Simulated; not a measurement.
# The band structure of WSe₂

WSe₂ (space group P6₃/mmc, No. 194), with a = 3.290 Å and c = 12.970 Å. The bands below were taken from a PBE calculation by the program (a plane-wave cutoff of 420 eV and 12 × 12 × 2 k-points). Dots are the computed points. Zero is the top of the valence band.

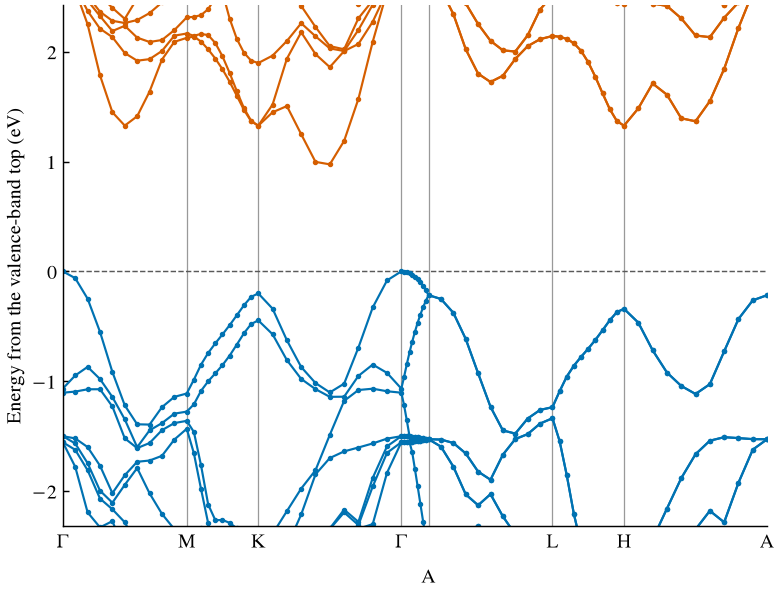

## Read from the plot

1. Where on the path does the valence band peak?
2. Where is the bottom of the conduction band?
3. Is the gap on this path direct, and how large is it?

## Answers

1. At Γ.
2. Between K and Γ (about 50 % of the way from K).
3. Indirect, 0.97 eV; the smallest vertical gap is 1.53 eV.

Gaps from PBE tend to fall short of measured ones, often by a third or more. No spin–orbit coupling is included, which for W changes the bands noticeably.

The run (SCF and bands, PBE, WSe2, 6 atoms, k-mesh 12×12×2, cutoff 420 eV) took 9.3 s on 1 × NVIDIA H100 80GB HBM3 (shared by up to 6 runs) with 3 threads of AMD EPYC 7R13 (Zen 3), shared host.
